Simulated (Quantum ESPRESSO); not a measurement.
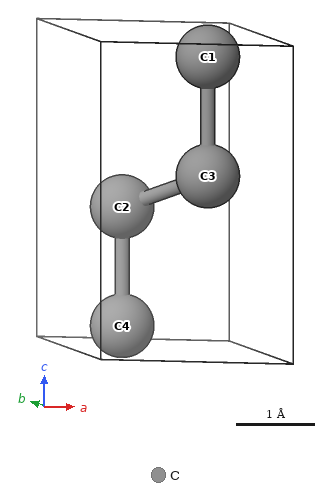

Figure 1. The structure as given in the input (ball-and-stick view of the cell of the calculation, seen slightly off an axis; atoms are numbered from 1 in the order of the input). An atom can appear more than once, as a periodic image.

## Band-structure run, with input and output: C (part 1 of 2)

The run: band-structure run of C (P6₃/mmc, 4 atoms in the cell). Method and program: Kohn-Sham DFT of a periodic cell, PBE, SG15 PBE 1.2, no spin polarisation (Quantum ESPRESSO 7.5).

The structure derives from an entry of the Crystallography Open Database.

**Output**
```
This program is part of the open-source Quantum ESPRESSO suite
     for quantum simulation of materials; please cite
         "P. Giannozzi et al., J. Phys.:Condens. Matter 21 395502 (2009);
         "P. Giannozzi et al., J. Phys.:Condens. Matter 29 465901 (2017);
         "P. Giannozzi et al., J. Chem. Phys. 152 154105 (2020);
          URL
     in publications or presentations arising from this work. More details at

     Message from routine setup:
     using ibrav=0 with symmetry is DISCOURAGED, use correct ibrav instead

     G-vector sticks info
     --------------------
     sticks:   dense  smooth     PW     G-vecs:    dense   smooth      PW
     Sum         559     559    163                17105    17105    2827

     Using Slab Decomposition

     bravais-lattice index     =            0
     lattice parameter (alat)  =       8.0000  a.u.
     unit-cell volume          =     153.1093 (a.u.)^3
     number of atoms/cell      =            4
     number of atomic types    =            1
     number of electrons       =        16.00
     number of Kohn-Sham states=           14
     kinetic-energy cutoff     =      88.0000  Ry
     charge density cutoff     =     352.0000  Ry
     scf convergence threshold =      8.0E-10
     mixing beta               =       0.5000
     number of iterations used =            8  plain     mixing
     Exchange-correlation= PBE
                           (   1   4   3   4   0   0   0)

     celldm(1)=   8.000000  celldm(2)=   0.000000  celldm(3)=   0.000000
     celldm(4)=   0.000000  celldm(5)=   0.000000  celldm(6)=   0.000000

     crystal axes: (cart. coord. in units of alat)
               a(1) = (   0.595760   0.000000   0.000000 )
               a(2) = (  -0.297880   0.515943   0.000000 )
               a(3) = (   0.000000   0.000000   0.972878 )

     reciprocal axes: (cart. coord. in units 2 pi/alat)
               b(1) = (  1.678529  0.969099 -0.000000 )
               b(2) = (  0.000000  1.938198  0.000000 )
               b(3) = (  0.000000 -0.000000  1.027878 )

     PseudoPot. # 1 for C  read from file:
     C_ONCV_PBE-1.2.upf
     Pseudo is Norm-conserving, Zval =  4.0
     Generated using ONCVPSP code by D. R. Hamann
     Using radial grid of  602 points,  4 beta functions with:
                l(1) =   0
                l(2) =   0
                l(3) =   1
                l(4) =   1

     atomic species   valence    mass     pseudopotential
     C                 4.00    12.01100     C ( 1.00)

     24 Sym. Ops., with inversion, found (12 have fractional translation)

   Cartesian axes

     site n.     atom                  positions (alat units)
         1        C      tau(   1) = (   0.2978799   0.1719810   0.9120734  )
         2        C      tau(   2) = (  -0.0000000   0.3439621   0.4256342  )
         3        C      tau(   3) = (   0.2978799   0.1719810   0.5472440  )
         4        C      tau(   4) = (  -0.0000000   0.3439621   0.0608049  )

     number of k points=    76  Fermi-Dirac smearing, width (Ry)=  0.0037
                       cart. coord. in units 2pi/alat
        k(    1) = (   0.0000000   0.0000000   0.0000000), wk =   0.0019841
        k(    2) = (   0.0000000   0.0000000   0.1468397), wk =   0.0039683
        k(    3) = (   0.0000000   0.0000000   0.2936794), wk =   0.0039683
        k(    4) = (   0.0000000   0.0000000   0.4405191), wk =   0.0039683
        k(    5) = (   0.0000000   0.1615165   0.0000000), wk =   0.0119048
        k(    6) = (   0.0000000   0.1615165   0.1468397), wk =   0.0238095
        k(    7) = (   0.0000000   0.1615165   0.2936794), wk =   0.0238095
        k(    8) = (   0.0000000   0.1615165   0.4405191), wk =   0.0238095
        k(    9) = (   0.0000000   0.3230330   0.0000000), wk =   0.0119048
        k(   10) = (   0.0000000   0.3230330   0.1468397), wk =   0.0238095
        k(   11) = (   0.0000000   0.3230330   0.2936794), wk =   0.0238095
        k(   12) = (   0.0000000   0.3230330   0.4405191), wk =   0.0238095
        k(   13) = (   0.0000000   0.4845496   0.0000000), wk =   0.0119048
        k(   14) = (   0.0000000   0.4845496   0.1468397), wk =   0.0238095
        k(   15) = (   0.0000000   0.4845496   0.2936794), wk =   0.0238095
        k(   16) = (   0.0000000   0.4845496   0.4405191), wk =   0.0238095
        k(   17) = (   0.0000000   0.6460661   0.0000000), wk =   0.0119048
        k(   18) = (   0.0000000   0.6460661   0.1468397), wk =   0.0238095
        k(   19) = (   0.0000000   0.6460661   0.2936794), wk =   0.0238095
        k(   20) = (   0.0000000   0.6460661   0.4405191), wk =   0.0238095
        k(   21) = (   0.0000000   0.8075826   0.0000000), wk =   0.0119048
        k(   22) = (   0.0000000   0.8075826   0.1468397), wk =   0.0238095
        k(   23) = (   0.0000000   0.8075826   0.2936794), wk =   0.0238095
        k(   24) = (   0.0000000   0.8075826   0.4405191), wk =   0.0238095
        k(   25) = (   0.0000000  -0.9690991   0.0000000), wk =   0.0059524
        k(   26) = (   0.0000000  -0.9690991   0.1468397), wk =   0.0119048
        k(   27) = (   0.0000000  -0.9690991   0.2936794), wk =   0.0119048
        k(   28) = (   0.0000000  -0.9690991   0.4405191), wk =   0.0119048
        k(   29) = (   0.1398774   0.2422748   0.0000000), wk =   0.0119048
        k(   30) = (   0.1398774   0.2422748   0.1468397), wk =   0.0238095
        k(   31) = (   0.1398774   0.2422748   0.2936794), wk =   0.0238095
        k(   32) = (   0.1398774   0.2422748   0.4405191), wk =   0.0238095
        k(   33) = (   0.1398774   0.4037913   0.0000000), wk =   0.0238095
        k(   34) = (   0.1398774   0.4037913   0.1468397), wk =   0.0476190
        k(   35) = (   0.1398774   0.4037913   0.2936794), wk =   0.0476190
        k(   36) = (   0.1398774   0.4037913   0.4405191), wk =   0.0476190
        k(   37) = (   0.1398774   0.5653078   0.0000000), wk =   0.0238095
        k(   38) = (   0.1398774   0.5653078   0.1468397), wk =   0.0476190
        k(   39) = (   0.1398774   0.5653078   0.2936794), wk =   0.0476190
        k(   40) = (   0.1398774   0.5653078   0.4405191), wk =   0.0476190
        k(   41) = (   0.1398774   0.7268243   0.0000000), wk =   0.0238095
        k(   42) = (   0.1398774   0.7268243   0.1468397), wk =   0.0476190
        k(   43) = (   0.1398774   0.7268243   0.2936794), wk =   0.0476190
        k(   44) = (   0.1398774   0.7268243   0.4405191), wk =   0.0476190
        k(   45) = (   0.1398774   0.8883408   0.0000000), wk =   0.0238095
        k(   46) = (   0.1398774   0.8883408   0.1468397), wk =   0.0476190
        k(   47) = (   0.1398774   0.8883408   0.2936794), wk =   0.0476190
        k(   48) = (   0.1398774   0.8883408   0.4405191), wk =   0.0476190
        k(   49) = (   0.2797548   0.4845496   0.0000000), wk =   0.0119048
        k(   50) = (   0.2797548   0.4845496   0.1468397), wk =   0.0238095
        k(   51) = (   0.2797548   0.4845496   0.2936794), wk =   0.0238095
        k(   52) = (   0.2797548   0.4845496   0.4405191), wk =   0.0238095
        k(   53) = (   0.2797548   0.6460661   0.0000000), wk =   0.0238095
        k(   54) = (   0.2797548   0.6460661   0.1468397), wk =   0.0476190
        k(   55) = (   0.2797548   0.6460661   0.2936794), wk =   0.0476190
        k(   56) = (   0.2797548   0.6460661   0.4405191), wk =   0.0476190
        k(   57) = (   0.2797548   0.8075826   0.0000000), wk =   0.0238095
        k(   58) = (   0.2797548   0.8075826   0.1468397), wk =   0.0476190
        k(   59) = (   0.2797548   0.8075826   0.2936794), wk =   0.0476190
        k(   60) = (   0.2797548   0.8075826   0.4405191), wk =   0.0476190
        k(   61) = (   0.2797548   0.9690991   0.0000000), wk =   0.0119048
        k(   62) = (   0.2797548   0.9690991   0.1468397), wk =   0.0238095
        k(   63) = (   0.2797548   0.9690991   0.2936794), wk =   0.0238095
        k(   64) = (   0.2797548   0.9690991   0.4405191), wk =   0.0238095
        k(   65) = (   0.4196322   0.7268243   0.0000000), wk =   0.0119048
        k(   66) = (   0.4196322   0.7268243   0.1468397), wk =   0.0238095
        k(   67) = (   0.4196322   0.7268243   0.2936794), wk =   0.0238095
        k(   68) = (   0.4196322   0.7268243   0.4405191), wk =   0.0238095
        k(   69) = (   0.4196322   0.8883408   0.0000000), wk =   0.0238095
        k(   70) = (   0.4196322   0.8883408   0.1468397), wk =   0.0476190
        k(   71) = (   0.4196322   0.8883408   0.2936794), wk =   0.0476190
        k(   72) = (   0.4196322   0.8883408   0.4405191), wk =   0.0476190
        k(   73) = (   0.5595096   0.9690991   0.0000000), wk =   0.0039683
        k(   74) = (   0.5595096   0.9690991   0.1468397), wk =   0.0079365
        k(   75) = (   0.5595096   0.9690991   0.2936794), wk =   0.0079365
        k(   76) = (   0.5595096   0.9690991   0.4405191), wk =   0.0079365

     Dense  grid:    17105 G-vectors     FFT dimensions: (  30,  30,  48)

     Initial potential from superposition of free atoms

     starting charge      15.9721, renormalised to      16.0000
     Starting wfcs are random

     Self-consistent Calculation

     iteration #  1     ecut=    88.00 Ry     beta= 0.50
     Davidson diagonalization with overlap
     ethr =  1.00E-02,  avg # of iterations =  9.8

     total energy              =     -45.56238703 Ry
     estimated scf accuracy    <       0.22680031 Ry

     iteration #  2     ecut=    88.00 Ry     beta= 0.50
     Davidson diagonalization with overlap
     ethr =  1.42E-03,  avg # of iterations =  1.1

     total energy              =     -45.56181350 Ry
     estimated scf accuracy    <       0.03459316 Ry

     iteration #  3     ecut=    88.00 Ry     beta= 0.50
     Davidson diagonalization with overlap
     ethr =  2.16E-04,  avg # of iterations =  3.3

     total energy              =     -45.56564044 Ry
     estimated scf accuracy    <       0.00023965 Ry

     iteration #  4     ecut=    88.00 Ry     beta= 0.50
     Davidson diagonalization with overlap
     c_bands:  1 eigenvalues not converged
     c_bands:  1 eigenvalues not converged
     c_bands:  1 eigenvalues not converged
     c_bands:  1 eigenvalues not converged
     ethr =  1.50E-06,  avg # of iterations =  8.7

     total energy              =     -45.56581530 Ry
     estimated scf accuracy    <       0.00000628 Ry

     iteration #  5     ecut=    88.00 Ry     beta= 0.50
     Davidson diagonalization with overlap
     ethr =  3.92E-08,  avg # of iterations =  2.1

     total energy              =     -45.56581654 Ry
     estimated scf accuracy    <       0.00000043 Ry

     iteration #  6     ecut=    88.00 Ry     beta= 0.50
     Davidson diagonalization with overlap
     ethr =  2.68E-09,  avg # of iterations =  1.9

     total energy              =     -45.56581659 Ry
     estimated scf accuracy    <       0.00000003 Ry

     iteration #  7     ecut=    88.00 Ry     beta= 0.50
     Davidson diagonalization with overlap
     ethr =  1.60E-10,  avg # of iterations =  2.4

     total energy              =     -45.56581660 Ry
     estimated scf accuracy    <          2.8E-09 Ry

     iteration #  8     ecut=    88.00 Ry     beta= 0.50
     Davidson diagonalization with overlap
     ethr =  1.76E-11,  avg # of iterations =  2.0

     End of self-consistent calculation

          k = 0.0000 0.0000 0.0000 (  2093 PWs)   bands (ev):

    -8.1439  -2.3014  -0.0692  10.3315  10.3315  13.1521  13.6048  13.6048
    18.3738  18.3738  19.4457  21.2868  23.1322  23.1322

          k = 0.0000 0.0000 0.1468 (  2135 PWs)   bands (ev):

    -8.0023  -3.2825   1.1478  10.4450  10.4450  12.3212  13.3406  13.3406
    18.6564  18.6564  19.8029  21.2761  22.8662  22.8662

          k = 0.0000 0.0000 0.2937 (  2129 PWs)   bands (ev):

    -7.5785  -4.6818   3.2438  10.3836  10.7779  10.7779  12.7132  12.7132
    19.3593  19.3593  20.4216  21.2329  22.1698  22.1698

          k = 0.0000 0.0000 0.4405 (  2130 PWs)   bands (ev):

    -6.8763  -5.9040   5.5865   8.0251  11.3059  11.3059  11.9805  11.9805
    20.2682  20.2682  20.8747  21.1208  21.2463  21.2463

          k = 0.0000 0.1615 0.0000 (  2125 PWs)   bands (ev):

    -7.9739  -2.1486   0.0872   9.4846   9.9848  12.8730  12.8962  13.2980
    18.4950  18.8286  19.7473  21.8329  23.2832  23.6706

          k = 0.0000 0.1615 0.1468 (  2126 PWs)   bands (ev):

    -7.8325  -3.1238   1.2948   9.6011  10.1004  12.0938  12.6826  13.0361
    18.6854  19.1155  20.0845  21.8111  23.0132  23.4045

          k = 0.0000 0.1615 0.2937 (  2115 PWs)   bands (ev):

    -7.4093  -4.5184   3.3739   9.9346  10.3415  10.4394  11.9971  12.4062
    19.3031  19.8363  20.6588  21.7237  22.3439  22.7051

          k = 0.0000 0.1615 0.4405 (  2123 PWs)   bands (ev):

    -6.7082  -5.7377   5.6877   8.0718  10.4997  10.9771  11.2100  11.6636
    20.1617  20.7709  20.8840  21.5344  21.7288  21.7703

          k = 0.0000 0.3230 0.0000 (  2134 PWs)   bands (ev):

    -7.4660  -1.6916   0.5440   7.5058   9.1924  11.2225  12.1182  12.5795
    18.5238  19.8541  20.3496  23.0962  23.6060  25.0438

          k = 0.0000 0.3230 0.1468 (  2134 PWs)   bands (ev):

    -7.3251  -2.6504   1.7218   7.6317   9.3116  10.7557  11.8352  12.3196
    18.5700  20.1659  20.5002  22.8451  23.6040  24.7730

          k = 0.0000 0.3230 0.2937 (  2120 PWs)   bands (ev):

    -6.9038  -4.0309   3.7399   8.0028   9.6615   9.7043  10.7974  11.6839
    18.9662  20.7235  20.9593  22.4165  23.4314  24.0522

          k = 0.0000 0.3230 0.4405 (  2120 PWs)   bands (ev):

    -6.2062  -5.2414   5.9331   8.0043   8.7066   9.5691  10.2164  10.9236
    19.6991  20.4421  21.9879  22.4896  23.0012  23.0676

          k = 0.0000 0.4845 0.0000 (  2152 PWs)   bands (ev):

    -6.6273  -0.9359   1.2385   5.1804   8.3318   9.1758  10.9992  11.7805
    18.3680  20.8526  20.9774  23.6164  23.9189  26.7924

          k = 0.0000 0.4845 0.1468 (  2135 PWs)   bands (ev):

    -6.4876  -1.8718   2.3479   5.3408   8.4539   8.6872  11.0143  11.5205
    18.3757  20.7860  21.2152  22.7817  24.7957  26.5029

          k = 0.0000 0.4845 0.2937 (  2124 PWs)   bands (ev):

    -6.0697  -3.2286   4.1301   5.8809   7.7411   8.8124  10.4270  10.8785
    18.5838  20.5160  22.1486  22.2274  24.8548  25.7179

          k = 0.0000 0.4845 0.4405 (  2131 PWs)   bands (ev):

    -5.3783  -4.4236   5.5962   6.5561   7.3035   8.9800   9.3806  10.1040
    19.1853  19.9560  22.6073  23.3612  23.7307  24.6120

          k = 0.0000 0.6461 0.0000 (  2144 PWs)   bands (ev):

    -5.4761   0.1056   1.6674   3.3415   7.0741   7.6234   9.6488  11.1132
    18.1439  21.4684  21.5478  22.8129  24.2386  28.5003

          k = 0.0000 0.6461 0.1468 (  2132 PWs)   bands (ev):

    -5.3381  -0.8163   2.2708   3.9642   6.5549   7.7473   9.9379  10.8522
    18.1965  21.1101  21.8870  22.0283  25.3406  27.0767

          k = 0.0000 0.6461 0.2937 (  2127 PWs)   bands (ev):

    -4.9258  -2.1368   2.8929   5.2110   5.9092   8.1111  10.0091  10.2051
    18.3762  20.4211  21.3297  22.9814  24.9542  26.9146

          k = 0.0000 0.6461 0.4405 (  2125 PWs)   bands (ev):

    -4.2447  -3.3063   3.5830   4.4371   7.5321   8.6878   9.1397   9.4214
    18.8636  19.6528  21.6759  23.0356  24.4285  25.9292

          k = 0.0000 0.8076 0.0000 (  2148 PWs)   bands (ev):

    -4.0741   0.1436   1.3921   3.7392   5.1057   7.1693   8.3102  10.6822
    17.9512  21.7220  21.9550  22.0623  24.6652  27.4736

          k = 0.0000 0.8076 0.1468 (  2138 PWs)   bands (ev):

    -3.9392   0.0746   0.7932   4.3211   4.9227   7.2942   8.7858  10.4205
    18.0553  21.3126  21.5477  22.1777  25.4892  26.2155

          k = 0.0000 0.8076 0.2937 (  2136 PWs)   bands (ev):

    -3.5367  -0.8678   0.8794   3.4006   6.4556   7.6609   9.4042   9.7702
    18.3460  20.4475  20.6355  23.3842  23.8600  27.1448

          k = 0.0000 0.8076 0.4405 (  2130 PWs)   bands (ev):

    -2.8738  -1.9676   1.4960   2.3637   8.0897   8.2421   8.9812   9.2269
    18.8412  19.6504  20.5932  21.8552  25.0121  26.7359

          k = 0.0000-0.9691 0.0000 (  2156 PWs)   bands (ev):

    -2.9956  -1.1481   2.4579   3.8058   4.2745   7.0138   7.6169  10.5341
    17.8747  21.7810  21.7985  22.0993  24.9739  26.9283

          k = 0.0000-0.9691 0.1468 (  2144 PWs)   bands (ev):

    -2.8658  -1.0244   1.5774   3.2496   5.3034   7.1390   8.1554  10.2721
    17.9983  21.0783  21.7513  22.2489  25.5951  25.7359

          k = 0.0000-0.9691 0.2937 (  2134 PWs)   bands (ev):

    -2.4794  -0.7204   0.4147   2.1718   6.9175   7.5066   9.0084   9.6207
    18.3669  20.1224  20.8340  23.2654  23.4928  27.2311

          k = 0.0000-0.9691 0.4405 (  2126 PWs)   bands (ev):

    -1.8490  -1.0375   0.2866   1.1101   8.0893   8.3799   8.8301   9.2008
    18.9702  19.7311  20.1326  21.2159  25.1846  26.9942

          k = 0.1399 0.2423 0.0000 (  2135 PWs)   bands (ev):

    -7.6349  -1.8437   0.3942   8.2223   9.2457  11.8119  12.3855  12.6821
    18.9285  19.2083  20.2170  22.7194  23.6354  24.4767

          k = 0.1399 0.2423 0.1468 (  2120 PWs)   bands (ev):

    -7.4939  -2.8077   1.5823   8.3451   9.3602  11.3229  12.0540  12.4165
    18.9971  19.4864  20.4858  22.6700  23.3719  24.2441

          k = 0.1399 0.2423 0.2937 (  2119 PWs)   bands (ev):

    -7.0719  -4.1929   3.6233   8.7094   9.6303  10.1488  11.0951  11.7720
    19.4964  20.1580  20.9440  22.3035  22.9279  23.6622

          k = 0.1399 0.2423 0.4405 (  2122 PWs)   bands (ev):

    -6.3732  -5.4064   5.8662   8.0974   9.3023  10.1039  10.3090  11.0081
    20.3836  20.8822  21.2074  21.4105  22.7986  23.0368

          k = 0.1399 0.4038 0.0000 (  2135 PWs)   bands (ev):

    -6.9614  -1.2373   0.9763   6.2590   8.1855  10.1120  11.5073  11.7647
    19.0413  20.1332  20.9046  23.5137  24.1252  25.7515

          k = 0.1399 0.4038 0.1468 (  2134 PWs)   bands (ev):

    -6.8212  -2.1813   2.1197   6.3985   8.2994   9.6428  11.3874  11.5127
    19.0712  20.3532  20.9681  23.1884  24.2399  25.4926

          k = 0.1399 0.4038 0.2937 (  2123 PWs)   bands (ev):

    -6.4019  -3.5477   4.0449   6.8282   8.4727   8.8684  10.5882  10.8473
    19.3651  20.8736  21.2723  22.6260  24.1643  24.8926

          k = 0.1399 0.4038 0.4405 (  2125 PWs)   bands (ev):

    -5.7080  -4.7491   5.9860   7.3978   7.7502   8.9892   9.3967  10.0455
    20.0738  20.8114  21.8760  22.3309  23.8903  24.2280

          k = 0.1399 0.5653 0.0000 (  2135 PWs)   bands (ev):

    -5.9650  -0.3380   1.6703   4.1381   7.2853   8.1250  10.3079  10.9409
    18.9033  20.7958  21.6227  23.4621  24.4475  27.3724

          k = 0.1399 0.5653 0.1468 (  2134 PWs)   bands (ev):

    -5.8262  -1.2611   2.6405   4.4105   7.3634   7.6637  10.4428  10.7073
    18.9471  21.1283  21.3092  22.8733  25.1178  27.0175

          k = 0.1399 0.5653 0.2937 (  2135 PWs)   bands (ev):

    -5.4113  -2.5983   3.8213   5.4582   6.6457   7.8120   9.9206  10.3466
    19.1187  20.8433  22.0979  22.3170  25.0434  26.2852

          k = 0.1399 0.5653 0.4405 (  2131 PWs)   bands (ev):

    -4.7255  -3.7796   4.6659   5.5311   7.3346   8.3507   9.0393   9.3458
    19.6578  20.4011  22.2656  23.0452  24.1491  25.2019

          k = 0.1399 0.7268 0.0000 (  2143 PWs)   bands (ev):

    -4.6771   0.8323   1.1156   3.4698   6.1222   6.6705   8.9479  10.3506
    18.7916  20.5069  22.2674  23.4773  24.7256  27.9183

          k = 0.1399 0.7268 0.1468 (  2141 PWs)   bands (ev):

    -4.5407  -0.1180   1.4732   4.3147   5.6053   6.8144   9.3249  10.0959
    18.8733  20.8088  21.7632  22.8270  25.7235  26.6145

          k = 0.1399 0.7268 0.2937 (  2135 PWs)   bands (ev):
```

Time and hardware: the PBE band structure behind this (4 atoms in its input) took 58 s on one thread of Intel Xeon Platinum 8175M (Skylake/Cascade Lake). The host was shared with other jobs.
